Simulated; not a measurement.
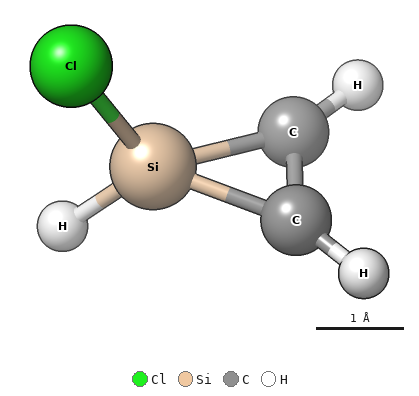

*The input geometry (ball-and-stick view, seen at a tilt).*

Bond lengths as drawn: Cl–Si 2.05 Å, C–C 1.34 Å, C–H 1.08 Å, C–Si 1.79 Å and H–Si 1.47 Å.

## C2H3ClSi: molecular dynamics (part 1 of 2)

The run: molecular dynamics of C2H3ClSi. Method and program: RKS r2SCAN-rvv10/def2-SVP.

The geometry comes from this level: PBE0-D4/def2-TZVP. Figures and captions count atoms from 1; the log counts them from 0 in places.

### What the program printed
```
Functional definition: r2SCAN+rVV10
  name "r2SCAN+rVV10"
  cite "Furness, Kaplan, Ning, Perdew & Sun, J. Phys. Chem. Lett. 11, 8208 (2020) doi:10.1021/acs.jpclett.0c02405"
  cite "Furness, Kaplan, Ning, Perdew & Sun, J. Phys. Chem. Lett. 11, 9248 (2020) doi:10.1021/acs.jpclett.0c03077"
  cite "Vydrov & Van Voorhis, J. Chem. Phys. 133, 244103 (2010) doi:10.1063/1.3521275"
  cite "Sabatini, Gorni & de Gironcoli, Phys. Rev. B 87, 041108(R) (2013) doi:10.1103/PhysRevB.87.041108"
  cite "Ning et al., Phys. Rev. B 106, 075422 (2022) doi:10.1103/PhysRevB.106.075422"
  parent "r2scan"
  parameter k0 = 0.174
  parameter k1 = 0.065
  parameter a1 = 4.9479
  exchange = r2scan_x(k0 = k0, k1 = k1, a1 = a1)
  correlation = r2scan_c + rvv10(11.95, 0.0093)
881 factors; their error is unknown
mean field evaluation 1: about -22503.4903 eV, gradient 4.7e1 eV
mean field evaluation 2: about -22490.0262 eV, gradient 8.0e1 eV
mean field evaluation 4: about -22509.7612 eV, gradient 3.1e0 eV
mean field evaluation 8: about -22509.7881 eV, gradient 5.7e-2 eV
mean field evaluation 16: about -22509.7267 eV, gradient 4.6e-5 eV
mean field -22509.72672282 eV, -827.2171994229 hartree, gradient 4.8e-6 eV, S^2 0.000000; 0 other end points of the search recorded, 0 dependent functions left out
the calculation of the forces begins
reference -22509.72673102 eV, -827.2171997243 hartree; 23, 23 occupied and 56, 56 virtual orbitals, 881 factors
md step     0: t =     0.00 fs  T =  1000.0 K  F+E_penalty+E_count = -22509.72672282 eV  E_kin = 0.646300 eV  conserved = -22509.08042283 eV  (28 SCF iters)
these checks for a lower state are left out or cut short: starts, cluster_reference, orbital_swaps, neighbouring_geometries, increment
881 factors; their error is unknown
mean field -22509.71530597 eV, -827.2167798614 hartree, gradient 7.7e-6 eV, S^2 0.000000; 0 other end points of the search recorded, 0 dependent functions left out
the calculation of the forces begins
reference -22509.71531419 eV, -827.2167801634 hartree; 23, 23 occupied and 56, 56 virtual orbitals, 881 factors
md step     1: t =     0.50 fs  T =   982.4 K  F+E_penalty+E_count = -22509.71530597 eV  E_kin = 0.634947 eV  conserved = -22509.08035913 eV  (32 SCF iters)
[... from here on the SCF iterations and repeated set-up lines of each step are left out, up to the last step ...]
md step     2: t =     1.00 fs  T =   941.9 K  F+E_penalty+E_count = -22509.68889983 eV  E_kin = 0.608774 eV  conserved = -22509.08012642 eV  (32 SCF iters)
md step     3: t =     1.50 fs  T =   884.2 K  F+E_penalty+E_count = -22509.65125349 eV  E_kin = 0.571460 eV  conserved = -22509.07979624 eV  (31 SCF iters)
md step     4: t =     2.00 fs  T =   817.3 K  F+E_penalty+E_count = -22509.60765700 eV  E_kin = 0.528212 eV  conserved = -22509.07945333 eV  (31 SCF iters)
md step     5: t =     2.50 fs  T =   749.6 K  F+E_penalty+E_count = -22509.56361781 eV  E_kin = 0.484472 eV  conserved = -22509.07916410 eV  (32 SCF iters)
md step     6: t =     3.00 fs  T =   688.4 K  F+E_penalty+E_count = -22509.52381166 eV  E_kin = 0.444884 eV  conserved = -22509.07896081 eV  (32 SCF iters)
md step     7: t =     3.50 fs  T =   638.6 K  F+E_penalty+E_count = -22509.49154630 eV  E_kin = 0.412751 eV  conserved = -22509.07884861 eV  (32 SCF iters)
md step     8: t =     4.00 fs  T =   603.3 K  F+E_penalty+E_count = -22509.46863867 eV  E_kin = 0.389895 eV  conserved = -22509.07882321 eV  (32 SCF iters)
md step     9: t =     4.50 fs  T =   582.8 K  F+E_penalty+E_count = -22509.45546441 eV  E_kin = 0.376695 eV  conserved = -22509.07888138 eV  (31 SCF iters)
md step    10: t =     5.00 fs  T =   575.8 K  F+E_penalty+E_count = -22509.45103243 eV  E_kin = 0.372167 eV  conserved = -22509.07901644 eV  (32 SCF iters)
md step    11: t =     5.50 fs  T =   578.9 K  F+E_penalty+E_count = -22509.45312385 eV  E_kin = 0.374113 eV  conserved = -22509.07920955 eV  (32 SCF iters)
md step    12: t =     6.00 fs  T =   587.1 K  F+E_penalty+E_count = -22509.45862043 eV  E_kin = 0.379450 eV  conserved = -22509.07942436 eV  (33 SCF iters)
md step    13: t =     6.50 fs  T =   595.4 K  F+E_penalty+E_count = -22509.46409327 eV  E_kin = 0.384799 eV  conserved = -22509.07961252 eV  (32 SCF iters)
md step    14: t =     7.00 fs  T =   599.1 K  F+E_penalty+E_count = -22509.46655311 eV  E_kin = 0.387213 eV  conserved = -22509.07973196 eV  (32 SCF iters)
md step    15: t =     7.50 fs  T =   595.4 K  F+E_penalty+E_count = -22509.46408217 eV  E_kin = 0.384785 eV  conserved = -22509.07976939 eV  (32 SCF iters)
md step    16: t =     8.00 fs  T =   583.1 K  F+E_penalty+E_count = -22509.45602811 eV  E_kin = 0.376838 eV  conserved = -22509.07975007 eV  (32 SCF iters)
md step    17: t =     8.50 fs  T =   562.5 K  F+E_penalty+E_count = -22509.44264087 eV  E_kin = 0.363576 eV  conserved = -22509.07971738 eV  (29 SCF iters)
md step    18: t =     9.00 fs  T =   534.5 K  F+E_penalty+E_count = -22509.42442542 eV  E_kin = 0.345475 eV  conserved = -22509.07969899 eV  (32 SCF iters)
md step    19: t =     9.50 fs  T =   499.6 K  F+E_penalty+E_count = -22509.40172623 eV  E_kin = 0.322892 eV  conserved = -22509.07968224 eV  (32 SCF iters)
md step    20: t =    10.00 fs  T =   458.3 K  F+E_penalty+E_count = -22509.37490579 eV  E_kin = 0.296230 eV  conserved = -22509.07962272 eV  (32 SCF iters)
md step    21: t =    10.50 fs  T =   412.4 K  F+E_penalty+E_count = -22509.34497378 eV  E_kin = 0.266534 eV  conserved = -22509.07948488 eV  (32 SCF iters)
md step    22: t =    11.00 fs  T =   365.1 K  F+E_penalty+E_count = -22509.31409035 eV  E_kin = 0.235952 eV  conserved = -22509.07927815 eV  (32 SCF iters)
md step    23: t =    11.50 fs  T =   321.2 K  F+E_penalty+E_count = -22509.28542101 eV  E_kin = 0.207593 eV  conserved = -22509.07905840 eV  (32 SCF iters)
md step    24: t =    12.00 fs  T =   285.8 K  F+E_penalty+E_count = -22509.26230698 eV  E_kin = 0.184727 eV  conserved = -22509.07889732 eV  (32 SCF iters)
md step    25: t =    12.50 fs  T =   262.7 K  F+E_penalty+E_count = -22509.24719822 eV  E_kin = 0.169759 eV  conserved = -22509.07884181 eV  (33 SCF iters)
md step    26: t =    13.00 fs  T =   253.0 K  F+E_penalty+E_count = -22509.24093096 eV  E_kin = 0.163526 eV  conserved = -22509.07889393 eV  (32 SCF iters)
md step    27: t =    13.50 fs  T =   255.7 K  F+E_penalty+E_count = -22509.24266848 eV  E_kin = 0.165231 eV  conserved = -22509.07901720 eV  (32 SCF iters)
md step    28: t =    14.00 fs  T =   267.6 K  F+E_penalty+E_count = -22509.25042649 eV  E_kin = 0.172945 eV  conserved = -22509.07916172 eV  (31 SCF iters)
md step    29: t =    14.50 fs  T =   285.2 K  F+E_penalty+E_count = -22509.26183327 eV  E_kin = 0.184339 eV  conserved = -22509.07928653 eV  (32 SCF iters)
md step    30: t =    15.00 fs  T =   305.3 K  F+E_penalty+E_count = -22509.27477069 eV  E_kin = 0.197317 eV  conserved = -22509.07937299 eV  (32 SCF iters)
md step    31: t =    15.50 fs  T =   325.5 K  F+E_penalty+E_count = -22509.28770524 eV  E_kin = 0.210348 eV  conserved = -22509.07941987 eV  (31 SCF iters)
md step    32: t =    16.00 fs  T =   344.3 K  F+E_penalty+E_count = -22509.29975061 eV  E_kin = 0.222539 eV  conserved = -22509.07943356 eV  (32 SCF iters)
md step    33: t =    16.50 fs  T =   361.4 K  F+E_penalty+E_count = -22509.31061672 eV  E_kin = 0.233600 eV  conserved = -22509.07941320 eV  (32 SCF iters)
md step    34: t =    17.00 fs  T =   377.3 K  F+E_penalty+E_count = -22509.32062170 eV  E_kin = 0.243858 eV  conserved = -22509.07935211 eV  (33 SCF iters)
md step    35: t =    17.50 fs  T =   393.5 K  F+E_penalty+E_count = -22509.33078244 eV  E_kin = 0.254332 eV  conserved = -22509.07924570 eV  (32 SCF iters)
md step    36: t =    18.00 fs  T =   412.7 K  F+E_penalty+E_count = -22509.34284259 eV  E_kin = 0.266755 eV  conserved = -22509.07910831 eV  (28 SCF iters)
md step    37: t =    18.50 fs  T =   438.3 K  F+E_penalty+E_count = -22509.35899223 eV  E_kin = 0.283272 eV  conserved = -22509.07898629 eV  (32 SCF iters)
md step    38: t =    19.00 fs  T =   473.0 K  F+E_penalty+E_count = -22509.38112199 eV  E_kin = 0.305713 eV  conserved = -22509.07894784 eV  (32 SCF iters)
md step    39: t =    19.50 fs  T =   517.7 K  F+E_penalty+E_count = -22509.40978293 eV  E_kin = 0.334578 eV  conserved = -22509.07904765 eV  (33 SCF iters)
md step    40: t =    20.00 fs  T =   569.8 K  F+E_penalty+E_count = -22509.44337977 eV  E_kin = 0.368278 eV  conserved = -22509.07928746 eV  (32 SCF iters)
md step    41: t =    20.50 fs  T =   623.8 K  F+E_penalty+E_count = -22509.47817209 eV  E_kin = 0.403138 eV  conserved = -22509.07960391 eV  (33 SCF iters)
md step    42: t =    21.00 fs  T =   672.0 K  F+E_penalty+E_count = -22509.50924753 eV  E_kin = 0.434345 eV  conserved = -22509.07989859 eV  (33 SCF iters)
md step    43: t =    21.50 fs  T =   707.7 K  F+E_penalty+E_count = -22509.53203070 eV  E_kin = 0.457401 eV  conserved = -22509.08008662 eV  (32 SCF iters)
md step    44: t =    22.00 fs  T =   726.3 K  F+E_penalty+E_count = -22509.54359872 eV  E_kin = 0.469412 eV  conserved = -22509.08013082 eV  (32 SCF iters)
md step    45: t =    22.50 fs  T =   726.7 K  F+E_penalty+E_count = -22509.54327532 eV  E_kin = 0.469674 eV  conserved = -22509.08004584 eV  (32 SCF iters)
md step    46: t =    23.00 fs  T =   711.0 K  F+E_penalty+E_count = -22509.53244263 eV  E_kin = 0.459513 eV  conserved = -22509.07987617 eV  (32 SCF iters)
md step    47: t =    23.50 fs  T =   683.4 K  F+E_penalty+E_count = -22509.51389138 eV  E_kin = 0.441667 eV  conserved = -22509.07966440 eV  (32 SCF iters)
md step    48: t =    24.00 fs  T =   649.3 K  F+E_penalty+E_count = -22509.49113323 eV  E_kin = 0.419612 eV  conserved = -22509.07944079 eV  (33 SCF iters)
md step    49: t =    24.50 fs  T =   614.3 K  F+E_penalty+E_count = -22509.46788453 eV  E_kin = 0.397040 eV  conserved = -22509.07922623 eV  (32 SCF iters)
these checks for a lower state are left out or cut short: starts, cluster_reference, orbital_swaps, neighbouring_geometries, increment
881 factors; their error is unknown
mean field -22509.44768447 eV, -827.2069449526 hartree, gradient 7.5e-6 eV, S^2 0.000000; 0 other end points of the search recorded, 0 dependent functions left out
the calculation of the forces begins
reference -22509.44769267 eV, -827.2069452540 hartree; 23, 23 occupied and 56, 56 virtual orbitals, 881 factors
881 factors; their error is unknown
mean field evaluation 416: about -22509.5078 eV, gradient 6.5e-2 eV
mean field -22509.44768447 eV, -827.2069449526 hartree, gradient 1.0e-5 eV, S^2 0.000000; 1 other end points of the search recorded, 0 dependent functions left out
the calculation of the forces begins
reference -22509.44769267 eV, -827.2069452540 hartree; 23, 23 occupied and 56, 56 virtual orbitals, 881 factors
md step    50: t =    25.00 fs  T =   584.0 K  F+E_penalty+E_count = -22509.44768447 eV  E_kin = 0.377467 eV  conserved = -22509.07904535 eV  (29 SCF iters)
```

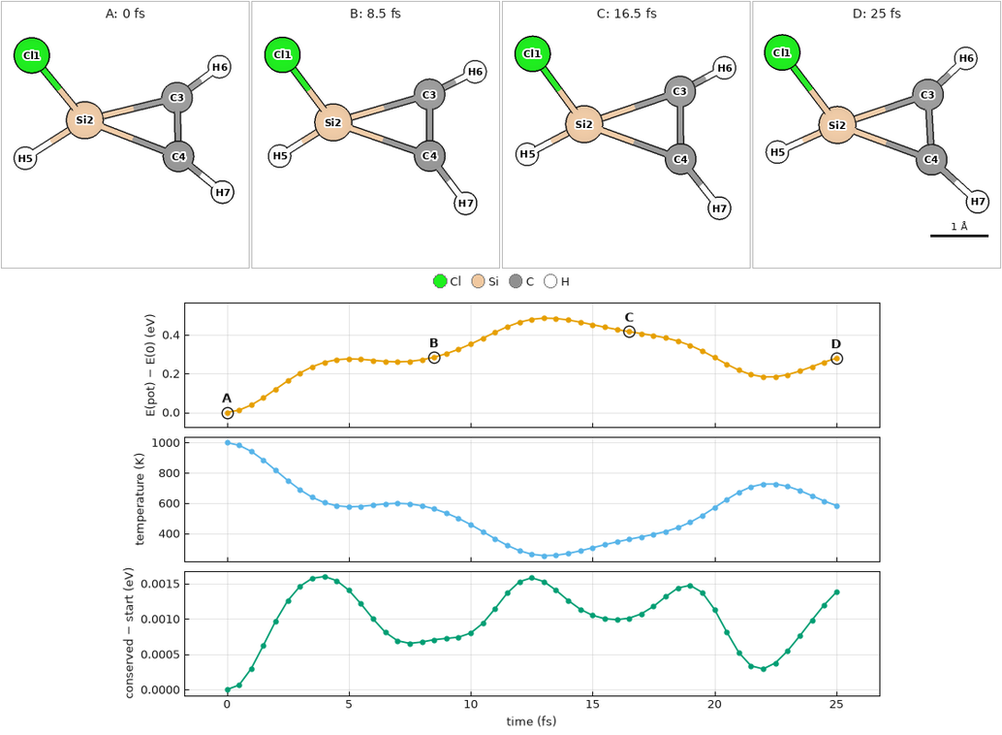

*Frames of the molecular dynamics (ball-and-stick, seen at a tilt) above the curves, on which the letters mark them.*

The trajectory kept here has 51 frames over 25 fs. The temperature starts at 1000 K, ranges from 253 to 1000 K and averages 482 K over the second half. The potential energy ends 0.279 eV above its first value. The conserved quantity stays within 0.0016 eV. After an unweighted best fit of the last frame on the first, the root-mean-square displacement is 0.14 Å, and Cl1 has moved furthest (0.23 Å).

```
Total energy: -22509.44769267 eV, -827.2069452540 hartree
Atom 0 at    -1.878525    -1.752320    -0.526718 Å, force     0.348905    -0.179175    -0.221026 eV/Å
Atom 1 at    -0.626406    -0.086995    -0.583087 Å, force    -0.945546    -0.890727     0.642008 eV/Å
Atom 2 at     0.260632     0.288372     0.922313 Å, force    -1.917699     1.058545     2.195531 eV/Å
Atom 3 at     1.064764     0.098222    -0.076319 Å, force     3.791017    -0.878735    -2.423380 eV/Å
Atom 4 at    -1.370372     0.843633    -1.358198 Å, force    -0.443712     0.924254    -0.756988 eV/Å
Atom 5 at     0.338697     0.615915     1.953080 Å, force     0.178517    -0.023170     0.419613 eV/Å
Atom 6 at     2.184351     0.088466    -0.235962 Å, force    -1.011482    -0.010993     0.144242 eV/Å
Dipole moment:     0.293152     0.262863     0.044378 e Å
```

Cost: the run behind this (7 atoms in its input) took 3.2 min (wall time) on 2 threads of Arm Neoverse V1. The command was `dft run in.yaml --threads 2 --pin off --events-out ev --progress --plain --max-ram 4352MiB`. The host was shared, and the program was a development build.
